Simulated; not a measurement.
# How Mg3Sb2 (P-3m1) expands on warming, part 2 of 2

How much does Mg3Sb2 expand with temperature?

DFT LDA, scalar-relativistic, plane waves, PAW; PAW set soft_1.

So far. Step 2 (Probe on a coarse mesh): The start is under -2.0 GPa at this level and looks like an insulator or semiconductor on this mesh. Step 4 (Tight relaxation): The residual pressure is 0.0047 GPa, small enough for phonons.

The database entry behind the starting cell differs from later determinations by our own check (about 0.5 % long), so it need not match the best structure at ambient conditions.

## Step 5: Relaxing at another setting

The functional, the potentials or the cutoff change, so the crystal is relaxed again at the new setting.

input.yaml

```yaml
crystal:
  lattice:
    - [4.4986178841, 0.0, 0.0]
    - [-2.2493089421, 3.8959173695, 0.0]
    - [0.0, 0.0, 7.115756609]
  atoms:
    - { symbol: Mg, position: [0.3333333333, 0.6666666667, 0.6322699665] }
    - { symbol: Mg, position: [0.6666666667, 0.3333333333, 0.3677300335] }
    - { symbol: Mg, position: [0.0, 0.0, 0.0] }
    - { symbol: Sb, position: [0.3333333333, 0.6666666667, 0.2246025596] }
    - { symbol: Sb, position: [0.6666666667, 0.3333333333, 0.7753974404] }
kpoints:
  mp_grid: { grid: [10, 10, 6] }
hamiltonian:
  xc: lda
  pseudopotentials: { kind: paw, paw: { folder: soft_1 }, xc_functional: pbe }
scf:
  occupations: { method: gaussian, width: 0.01 }
  lower_state_search: "off"
output:
  forces: true
  stress: true
  eigenvalues: true
basis:
  ecutwfc: 320.0
relax:
  adjacent_minimum: "off"
  f_tol: 0.001
  max_steps: 60
  cell: { stress_tol: 0.01 }
```

Run with:

```sh
dft run input.yaml --threads 8 --pin off --max-ram 16384MiB --backend cpu --events-out ev --progress --plain --runs-dir out
```

Numbers of over 12 decimals in the logs are rounded to 6 here.

Log:

```text
Warning: basis.ecutwfc = 320 eV is below the records' recommended 420 eV, and the density's cutoff is lower with it unless basis.ecutrho_ratio is high enough to keep the records' density cutoff: compare with a run at a higher cutoff
[...]
Crystal: 5 atoms, lattice volume = 124.712 Å³
Basis set: ecut = 320 eV, 1665 PW (Γ)
[...]
cell:  # Å, volume = 124.7646 Å³
    - [4.499227, 2.8871461910066652e-11, 0]
    - [-2.249614, 3.896445, 0]
    - [0, 0, 7.116799]
  atoms:
    - { symbol: Mg, position: [0.333333, 0.666667, 0.632301] }
    - { symbol: Mg, position: [0.666667, 0.333333, 0.367699] }
    - { symbol: Mg, position: [0, 0, 0] }
    - { symbol: Sb, position: [0.333333, 0.666667, 0.224618] }
    - { symbol: Sb, position: [0.666667, 0.333333, 0.775382] }
[key lines of the parts left out:]
SCF converged after 5 iterations
Free energy (F): -18378.550481 eV
Fermi energy:    7.786853 eV
P = ⅓ Tr σ = 0.0036 GPa (0.036 kbar)
```

It took 5.7 s on 8 threads of Arm Neoverse V2, shared host; peak memory 0.48 GiB; 42 s of CPU time.

Little changed from the start: no atom moved by 0.005 Å and no cell edge by 0.1 %.

Numbers from this step:

```yaml
pressure: 0.003601 GPa
gap_on_the_k_mesh: 0.1152 eV
volume_per_atom: 24.95 Å³/atom
```

The residual pressure is 0.0036 GPa, small enough for phonons.

## Step 6: The quasi-harmonic study

The study relaxes the crystal at several strains, solves the phonons on some of them and minimises the free energy at each temperature (static energy, vibrations, the electrons in a metal, and PV under a set pressure); the q-mesh sets how far the force constants reach.

input.yaml, the sections that differ from step 5:

```yaml
crystal:
  lattice:
    - [4.4992273775, 0.0, 0.0]
    - [-2.2496136888, 3.8964452063, 0.0]
    - [0.0, 0.0, 7.1167988899]
  atoms:
    - { symbol: Mg, position: [0.3333333333, 0.6666666667, 0.6323010898] }
    - { symbol: Mg, position: [0.6666666667, 0.3333333333, 0.3676989102] }
    - { symbol: Mg, position: [0.0, 0.0, 0.0] }
    - { symbol: Sb, position: [0.3333333333, 0.6666666667, 0.2246183904] }
    - { symbol: Sb, position: [0.6666666667, 0.3333333333, 0.7753816096] }
output:
  eigenvalues: true
phonons:
  method: dfpt
  qmesh: [2, 2, 1]
  temperatures: { t_max: 800.0, t_step: 50 }
  thermal_expansion: {}
# kpoints, hamiltonian, scf, basis: as in step 5
# relax: removed
```

Log:

```text
[...]
Warning: basis.ecutrho_ratio = 4 (ecutrho = 1280 eV) is below the records' recommended 1680 eV
[...]
Crystal: 5 atoms, lattice volume = 124.765 Å³
Basis set: ecut = 320 eV, 1665 PW (Γ), exchange–correlation on 54×54×90 points (8 copies of the dense FFT grid, shifted against one another)
Bands: 36, of which v1, the nominal top of the filled ones, is band 30 counted from 1 (29 counted from 0)
Symmetry: 12 space group operations
[...]
k-points: 72 of 600
[...]
SCF iter   1: F=—  HF=-18378.787245 eV  |F-HF|=—  |Δ(HF+E_count)|=         —  Δρ=2.77e-2  dr2=1.21e0  ethr=3.10e-3  ⟨swp⟩=7.9  Hψ=12261  notcnv=0
[...]
SCF iter  10: F=-18378.550483 eV  HF=-18378.550483 eV  |F-HF|=3.64e-12  |Δ(HF+E_count)|=  9.46e-11  Δρ=1.17e-7  dr2=1.65e-11  ethr=1.00e-12  ⟨swp⟩=11.0  Hψ=12073  notcnv=0
SCF 1 converged in 10 iterations: F = -18378.550483 eV  dr2 = 1.65e-11
[...]
relax step   1: F+E_penalty+E_count = -18378.55048252 eV  Δ(F+E_penalty+E_count) = +0.000e0 eV  max|allowed force component| = 7.134e-5 eV/Å  Δτ_max = 0.0000 Å  (10 SCF iters, accepted)
[...]
SCF iter   3: F=-18378.550483 eV  HF=-18378.550483 eV  |F-HF|=3.64e-12  |Δ(HF+E_count)|=  2.91e-11  Δρ=5.45e-8  dr2=3.75e-12  ethr=1.00e-12  ⟨swp⟩=5.8  Hψ=9698  notcnv=0
SCF 2 converged in 3 iterations: F = -18378.550483 eV  dr2 = 3.75e-12
relax step   2: F+E_penalty+E_count = -18378.55048252 eV  Δ(F+E_penalty+E_count) = -9.823e-11 eV  max|allowed force component| = 6.744e-5 eV/Å  Δτ_max = 0.0000 Å  (3 SCF iters, accepted)
SCF iter   1: F=—  HF=-18378.550483 eV  |F-HF|=—  |Δ(HF+E_count)|=         —  Δρ=3.94e-7  dr2=1.89e-10  ethr=2.08e-12  ⟨swp⟩=4.0  Hψ=8440  notcnv=0
SCF iter   2: F=-18378.550483 eV  HF=-18378.550483 eV  |F-HF|=2.18e-11  |Δ(HF+E_count)|=  5.09e-11  Δρ=2.07e-7  dr2=4.56e-11  ethr=1.00e-12  ⟨swp⟩=3.3  Hψ=9759  notcnv=0
SCF 3 converged in 2 iterations: F = -18378.550483 eV  dr2 = 4.56e-11
relax step   3: F+E_penalty+E_count = -18378.55048252 eV  Δ(F+E_penalty+E_count) = -6.949e-10 eV  max|allowed force component| = 3.631e-6 eV/Å  Δτ_max = 0.0000 Å  (2 SCF iters, accepted)
SCF converged after 2 iterations
Free energy (F): -18378.550483 eV
[...]
Internal energy: -18378.550483 eV  (E = F + TS)
E sigma→0 (E₀):  -18378.550483 eV
Fermi energy:    7.786856 eV
[...]
--- Stress (GPa, compression-positive) ---
        0.003722      -0.000000      -0.000000
       -0.000000       0.003722      -0.000000
       -0.000000      -0.000000       0.003175
  P = ⅓ Tr σ = 0.0035 GPa (0.035 kbar)
--- Band table (eV; the first three rows and the last of 72) ---
  k-point 0: bands = [... 26 lower, 6.5719, 7.3067, 7.3067, 7.7300, 8.9248, 8.9672, 10.8097, 10.8097, ... 2 higher]
  k-point 1: bands = [... 26 lower, 6.6183, 6.9345, 7.2565, 7.2565, 9.0411, 9.4803, 10.6699, 10.6699, ... 2 higher]
  k-point 2: bands = [... 26 lower, 6.7459, 6.7459, 7.1171, 7.1171, 9.2605, 9.8041, 10.5038, 10.5038, ... 2 higher]
  k-point 71: bands = [... 26 lower, 3.7523, 4.3530, 6.6380, 6.6703, 9.4474, 9.5148, 10.3493, 10.4512, ... 2 higher]
── thermal expansion: 5 new cells, 5 in all ──
thermal expansion: relaxation of cell 2
thermal expansion: relaxation of cell 3
thermal expansion: relaxation of cell 4
thermal expansion: relaxation of cell 5
── thermal expansion: 3 new cells, 8 in all ──
thermal expansion: relaxation of cell 6
thermal expansion: electrons of cell 6
thermal expansion: phonons of cell 6
WARN: thermal expansion, phonons of cell 6: eigensolver did not converge (k=4): 1 band(s) unlocked after 20 sweeps at ethr=1.95e-12 eV (storage-precision floor; scheduled 1.00e-12 eV) (lowest unlocked band 35, counted from 0; max residual 2.38e-6 eV among the unlocked bands, 2.38e-6 eV over every band)
thermal expansion: relaxation of cell 7
thermal expansion: relaxation of cell 8
thermal expansion: electrons of cell 1
thermal expansion: electrons of cell 2
thermal expansion: electrons of cell 3
thermal expansion: electrons of cell 4
thermal expansion: electrons of cell 5
thermal expansion: electrons of cell 7
thermal expansion: electrons of cell 8
thermal expansion: phonons of cell 7
[...]
thermal expansion: phonons of cell 8
[...]
── thermal expansion: 10 new cells, 18 in all ──
thermal expansion: relaxation of cell 9
thermal expansion: relaxation of cell 10
thermal expansion: relaxation of cell 11
thermal expansion: relaxation of cell 12
thermal expansion: relaxation of cell 13
thermal expansion: relaxation of cell 14
thermal expansion: relaxation of cell 15
thermal expansion: relaxation of cell 16
thermal expansion: relaxation of cell 17
thermal expansion: relaxation of cell 18
thermal expansion: electrons of cell 9
thermal expansion: electrons of cell 10
thermal expansion: electrons of cell 11
thermal expansion: electrons of cell 12
thermal expansion: electrons of cell 13
thermal expansion: electrons of cell 14
thermal expansion: electrons of cell 15
thermal expansion: electrons of cell 16
thermal expansion: electrons of cell 17
thermal expansion: electrons of cell 18
thermal expansion: phonons of cell 9
[...]
thermal expansion: phonons of cell 10
[...]
thermal expansion: phonons of cell 11
[...]
thermal expansion: phonons of cell 12
[...]
thermal expansion: phonons of cell 13
[...]
WARN: thermal expansion: eigensolver_not_converged in the phonons of 8 cells: 6, 7, 8, 9, 10, 11, 12, 13
WARN: thermal expansion: phonon_interpolation_lacks_dipole_term in the phonons of 8 cells: 6, 7, 8, 9, 10, 11, 12, 13
--- Relaxed structure (3 steps of the walk, 3 accepted, 0 SCFs on fresh bases) ---
  F+E_penalty+E_count = -18378.55048252 eV   max|allowed force component| = 3.631e-6 eV/Å
  atoms:
    - { symbol: Mg, position: [0.333333, 0.666667, 0.632301] }
    - { symbol: Mg, position: [0.666667, 0.333333, 0.367699] }
    - { symbol: Mg, position: [0, 0, 0] }
    - { symbol: Sb, position: [0.333333, 0.666667, 0.224617] }
    - { symbol: Sb, position: [0.666667, 0.333333, 0.775383] }
--- Thermal expansion: 18 cells in 3 rounds, 0 GPa ---
  no lower state was looked for at cell 6: scf.lower_state_search: off
  without vibrations: a 4.49946, b 4.49946, c 7.11651 Å, V 124.7724 Å³, B 47.52 GPa
  at 0 K: a 4.50903, b 4.50903, c 7.13028 Å, V 125.5460 Å³, B 46.62 GPa
  zero-point expansion: a +0.213, b +0.213, c +0.193, V +0.620 %
      T/K        a/Å        b/Å        c/Å       V/Å³ | expansion of a, b, c, V (1e-6/K)   | that of V in the mean from 25 °C | C_P, C_V (J/mol K of the cell) | B_T, B_S (GPa)
     0.00    4.50903    4.50903    7.13028   125.5460 |    0.00    0.00    0.00    0.00 |   39.53 |     0.000     0.000 |    46.62    46.62
   100.00    4.51092    4.51092    7.13650   125.7607 |   10.24   10.24   16.93   37.40 |   50.95 |    84.898    84.412 |    45.84    46.10
   200.00    4.51695    4.51695    7.15061   126.3468 |   15.48   15.48   21.60   52.56 |   55.86 |   113.280   111.420 |    44.24    44.97
   298.15    4.52434    4.52434    7.16656   127.0433 |   17.66   17.66   23.69   59.01 |       - |   121.852   118.481 |    42.43    43.64
   350.00    4.52859    4.52859    7.17554   127.4419 |   18.57   18.57   24.67   61.81 |   60.51 |   124.448   120.200 |    41.39    42.86
   450.00    4.53740    4.53740    7.19398   128.2667 |   20.28   20.28   26.73   67.29 |   63.41 |   128.250   122.077 |    39.22    41.20
   550.00    4.54703    4.54703    7.21413   129.1725 |   22.18   22.18   29.32   73.67 |   66.55 |   131.640   123.095 |    36.80    39.35
   650.00    4.55763    4.55763    7.23652   130.1781 |   24.47   24.47   32.84   81.78 |   70.13 |   135.362   123.751 |    34.07    37.27
   750.00    4.56944    4.56944    7.26205   131.3152 |   27.42   27.42   37.93   92.78 |   74.42 |   140.059   124.247 |    30.97    34.91
   800.00    4.57591    4.57591    7.27644   131.9487 |   29.29   29.29   41.40   99.97 |   76.94 |   143.054   124.469 |    29.25    33.62
  stiffness (GPa) against the strains that keep the symmetry, 3 along the crystal's axis
    without vibrations: C11 + C12 122.67, C13 24.18, C33 86.94
  the static fit leaves 0.034 meV an atom of the energies and, of the stresses, 0.003 GPa of each cell's largest along a strain (root mean squares over the cells), whose Pulay part it has at -0.839 GPa
  vibrations' free energy: its fit leaves 0.0040 meV an atom at the most
  the electrons' free energy at temperature is in it; its fit leaves 0.0007 meV an atom at the most
  free energies summed between the sampled wave vectors
  estimated error of the fitted expansion in any direction: up to 5.972e-6/K, at 800 K (an estimate, not a bound: it was exceeded on models of known expansion)
  by sums over the sampled wave vectors an expansion of the volume parts by up to 3.41e-6/K
  by a static energy of one degree less an expansion of the volume parts by up to 0.05e-6/K
  band gaps on the cells' k-points are 0.018 to 0.202 eV
  eigensolver_not_converged in the phonons of 8 cells: 6, 7, 8, 9, 10, 11, 12, 13
  phonon_interpolation_lacks_dipole_term in the phonons of 8 cells: 6, 7, 8, 9, 10, 11, 12, 13
```

Run time: 24 min. Hardware: 8 threads; peak memory 1.8 GiB.

Numbers from this step:

```
pressure                                         : 0.003540 GPa
volume expansion coefficient at 298 K            : 59.01 1e-6/K
C_P at 298 K                                     : 24.37 J/mol-atom/K
entropy at 298 K                                 : 37.67 J/mol-atom/K
isothermal bulk modulus at 298 K                 : 42.43 GPa
Grüneisen parameter at 298 K                     : 1.617
volume at 298 K                                  : 25.41 Å³/atom
principal linear expansion coefficients at 298 K : 17.66, 17.66, 23.69 1e-6/K
```

Strained cells of the study; zero-point energy where phonons were solved; the pressures are stresses at a fixed cutoff and can carry an offset from the finite basis. Expansion cells, by row:

| cell | \|a\| (Å) | \|b\| (Å) | \|c\| (Å) | V (Å³/atom) | E - E_lowest (meV/atom) | pressure, compression positive (GPa) | gap (eV) | zero-point energy (meV/atom) |
| --- | --- | --- | --- | --- | --- | --- | --- | --- |
| 1 | 4.499 | 4.499 | 7.117 | 24.95 | 0 | -0.833 | 0.1152 | - |
| 2 | 4.535 | 4.535 | 7.174 | 25.56 | 2.148 | -1.901 | 0.09122 | - |
| 3 | 4.464 | 4.464 | 7.06 | 24.36 | 2.29 | 0.339 | 0.1365 | - |
| 4 | 4.477 | 4.477 | 7.187 | 24.95 | 0.825 | -0.796 | 0.2015 | - |
| 5 | 4.521 | 4.521 | 7.047 | 24.95 | 0.836 | -0.872 | 0.02772 | - |
| 6 | 4.5 | 4.5 | 7.117 | 24.96 | 0.015 | -0.852 | 0.1139 | 28.36 |
| 7 | 4.523 | 4.523 | 7.153 | 25.34 | 0.928 | -1.534 | 0.09902 | 27.68 |
| 8 | 4.489 | 4.489 | 7.152 | 24.96 | 0.208 | -0.834 | 0.157 | 28.38 |
| 9 | 4.544 | 4.544 | 7.211 | 25.78 | 3.934 | -2.256 | 0.1 | 26.9 |
| 10 | 4.565 | 4.565 | 7.258 | 26.2 | 8.571 | -2.881 | 0.09171 | 26.16 |
| 11 | 4.587 | 4.587 | 7.306 | 26.63 | 14.97 | -3.462 | 0.08333 | 25.43 |
| 12 | 4.557 | 4.557 | 7.18 | 25.82 | 4.402 | -2.337 | 0.05878 | 26.8 |
| 13 | 4.574 | 4.574 | 7.337 | 26.59 | 14.58 | -3.384 | 0.1222 | 25.52 |
| 14 | 4.455 | 4.455 | 7.046 | 24.23 | 3.401 | 0.636 | 0.141 | - |
| 15 | 4.478 | 4.478 | 7.082 | 24.59 | 0.932 | -0.137 | 0.1271 | - |
| 16 | 4.62 | 4.62 | 7.376 | 27.27 | 27.27 | -4.232 | 0.0677 | - |
| 17 | 4.517 | 4.517 | 7.273 | 25.7 | 4.077 | -2.081 | 0.1838 | - |
| 18 | 4.57 | 4.57 | 7.149 | 25.86 | 5.25 | -2.415 | 0.01824 | - |

Quasi-harmonic; a, b, c are the run's own cell vectors. Expansion, by row:

| T (K) | a (Å) | b (Å) | c (Å) | alpha (deg) | beta (deg) | gamma (deg) | cell volume (Å³/cell) | alpha_a (1e-6/K) | alpha_b (1e-6/K) | alpha_c (1e-6/K) | alpha_V (1e-6/K) | C_P (J/mol-atom/K) | C_V (J/mol-atom/K) | S (J/mol-atom/K) | B_T (GPa) | B_S (GPa) | Grueneisen | extrapolation | fit error (1e-6/K) |
| --- | --- | --- | --- | --- | --- | --- | --- | --- | --- | --- | --- | --- | --- | --- | --- | --- | --- | --- | --- |
| 0 | 4.509 | 4.509 | 7.13 | 90 | 90 | 120 | 125.5 | 0 | 0 | 0 | 0 | 0 | 0 | 0 | 46.62 | 46.62 | - | 0 | 0 |
| 50 | 4.509 | 4.509 | 7.132 | 90 | 90 | 120 | 125.6 | 3.82 | 3.82 | 9.35 | 17 | 8.96 | 8.95 | 5.317 | 46.45 | 46.5 | 1.335 | 0 | 0.49 |
| 100 | 4.511 | 4.511 | 7.136 | 90 | 90 | 120 | 125.8 | 10.24 | 10.24 | 16.93 | 37.4 | 16.98 | 16.88 | 14.29 | 45.84 | 46.1 | 1.538 | 0 | 0.65 |
| 150 | 4.514 | 4.514 | 7.143 | 90 | 90 | 120 | 126 | 13.62 | 13.62 | 19.98 | 47.22 | 20.79 | 20.56 | 22 | 45.07 | 45.58 | 1.571 | 0 | 0.7 |
| 200 | 4.517 | 4.517 | 7.151 | 90 | 90 | 120 | 126.3 | 15.48 | 15.48 | 21.6 | 52.56 | 22.66 | 22.28 | 28.26 | 44.24 | 44.97 | 1.588 | 0 | 0.74 |
| 250 | 4.521 | 4.521 | 7.159 | 90 | 90 | 120 | 126.7 | 16.72 | 16.72 | 22.75 | 56.18 | 23.71 | 23.19 | 33.44 | 43.34 | 44.32 | 1.602 | 0 | 0.8 |
| 298.1 | 4.524 | 4.524 | 7.167 | 90 | 90 | 120 | 127 | 17.66 | 17.66 | 23.69 | 59.01 | 24.37 | 23.7 | 37.67 | 42.43 | 43.64 | 1.617 | 0 | 0.9 |
| 300 | 4.524 | 4.524 | 7.167 | 90 | 90 | 120 | 127.1 | 17.7 | 17.7 | 23.72 | 59.11 | 24.39 | 23.71 | 37.83 | 42.39 | 43.61 | 1.617 | 0 | 0.9 |
| 350 | 4.529 | 4.529 | 7.176 | 90 | 90 | 120 | 127.4 | 18.57 | 18.57 | 24.67 | 61.81 | 24.89 | 24.04 | 41.62 | 41.39 | 42.86 | 1.634 | 0 | 0.99 |
| 400 | 4.533 | 4.533 | 7.185 | 90 | 90 | 120 | 127.8 | 19.42 | 19.42 | 25.65 | 64.49 | 25.29 | 24.26 | 44.98 | 40.34 | 42.05 | 1.651 | 0 | 1.08 |
| 450 | 4.537 | 4.537 | 7.194 | 90 | 90 | 120 | 128.3 | 20.28 | 20.28 | 26.73 | 67.29 | 25.65 | 24.41 | 47.98 | 39.22 | 41.2 | 1.67 | 0 | 1.15 |
| 500 | 4.542 | 4.542 | 7.204 | 90 | 90 | 120 | 128.7 | 21.19 | 21.19 | 27.93 | 70.32 | 25.99 | 24.53 | 50.7 | 38.04 | 40.3 | 1.691 | 0 | 1.21 |
| 550 | 4.547 | 4.547 | 7.214 | 90 | 90 | 120 | 129.2 | 22.18 | 22.18 | 29.32 | 73.67 | 26.33 | 24.62 | 53.19 | 36.8 | 39.35 | 1.713 | 0 | 1.33 |
| 600 | 4.552 | 4.552 | 7.225 | 90 | 90 | 120 | 129.7 | 23.26 | 23.26 | 30.94 | 77.45 | 26.68 | 24.69 | 55.49 | 35.47 | 38.34 | 1.738 | 0 | 1.58 |
| 650 | 4.558 | 4.558 | 7.237 | 90 | 90 | 120 | 130.2 | 24.47 | 24.47 | 32.84 | 81.78 | 27.07 | 24.75 | 57.65 | 34.07 | 37.27 | 1.765 | 0 | 1.99 |
| 700 | 4.563 | 4.563 | 7.249 | 90 | 90 | 120 | 130.7 | 25.84 | 25.84 | 35.14 | 86.82 | 27.51 | 24.8 | 59.67 | 32.57 | 36.13 | 1.795 | 0 | 2.53 |
| 750 | 4.569 | 4.569 | 7.262 | 90 | 90 | 120 | 131.3 | 27.42 | 27.42 | 37.93 | 92.78 | 28.01 | 24.85 | 61.58 | 30.97 | 34.91 | 1.829 | 0 | 3.33 |
| 800 | 4.576 | 4.576 | 7.276 | 90 | 90 | 120 | 131.9 | 29.29 | 29.29 | 41.4 | 99.97 | 28.61 | 24.89 | 63.41 | 29.25 | 33.62 | 1.867 | 0 | 5.97 |

Expansion coefficient against temperature; values in 1e-6/K:

| temperature (K) | volume | principal 1 | principal 3 |
| --- | --- | --- | --- |
| 0 | 0 | 0 | 0 |
| 50 | 17 | 3.82 | 9.35 |
| 100 | 37.4 | 10.2 | 16.9 |
| 150 | 47.2 | 13.6 | 20.0 |
| 200 | 52.6 | 15.5 | 21.6 |
| 250 | 56.2 | 16.7 | 22.8 |
| 298 | 59.0 | 17.7 | 23.7 |
| 300 | 59.1 | 17.7 | 23.7 |
| 350 | 61.8 | 18.6 | 24.7 |
| 400 | 64.5 | 19.4 | 25.6 |
| 450 | 67.3 | 20.3 | 26.7 |
| 500 | 70.3 | 21.2 | 27.9 |
| 550 | 73.7 | 22.2 | 29.3 |
| 600 | 77.5 | 23.3 | 30.9 |
| 650 | 81.8 | 24.5 | 32.8 |
| 700 | 86.8 | 25.8 | 35.1 |
| 750 | 92.8 | 27.4 | 37.9 |
| 800 | 100.0 | 29.3 | 41.4 |

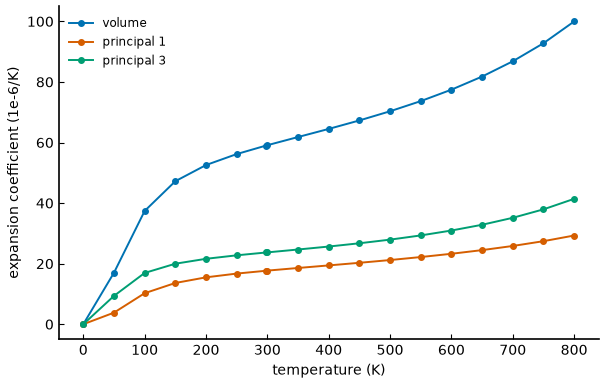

Expansion coefficient, plotted against temperature.

At 298 K the volume expansion is 59.0 × 10⁻⁶/K and B_T is 42.4 GPa.

## Step 7: Summary of results

| Property | Result |
| --- | --- |
| settings of these figures | LDA, 320 eV, k 10×10×6, q 2×2×1 |
| volume expansion coefficient at 298 K | 59.01 1e-6/K |
| C_P at 298 K | 24.37 J/mol-atom/K |
| entropy at 298 K | 37.67 J/mol-atom/K |
| isothermal bulk modulus at 298 K | 42.43 GPa |
| Grüneisen parameter at 298 K | 1.617 |
| volume at 298 K | 25.41 Å³/atom |
| principal linear expansion coefficients at 298 K | 17.66, 17.66, 23.69 1e-6/K |

What this shows: Near room temperature Mg3Sb2 expands by 59.0 × 10⁻⁶/K in volume by LDA, with C_P = 24.4 J/(mol K) per mole of atoms and B_T = 42.4 GPa. At some temperatures (first at 750 K) the program's own estimate of the fit error is large against the linear coefficients, so those rows are unreliable. Between 298.15 and 800 K the bulk modulus falls by 31 % and the Grüneisen parameter grows; in this range the quasi-harmonic approximation, which lacks anharmonicity at fixed volume, tends to overshoot. C_P at room temperature is 98 % of the classical 3R an atom; C_V is 95 %, and the rest is expansion work. The log notes that a few bands missed the eigensolver's threshold in the phonon runs. The cutoff of this run lies below the one recommended for its potentials. The program warned that the phonons of some cells were interpolated without the dipole term. The PAW files were made for PBE and are used here under another functional, for which the program regenerates the frozen cores.

[Logs are printed without paths, hosts, clocks, repeated set-up lines and the standing remarks that a program may print on its own settings, such as how far it seeks lower states.]

[Hosts, paths, dates, database ids (printed as entryN), source tags and the programs' standing remarks are cut or masked in the printed files.]

[A step with changed settings may run another functional than the one named; its input shows which.]
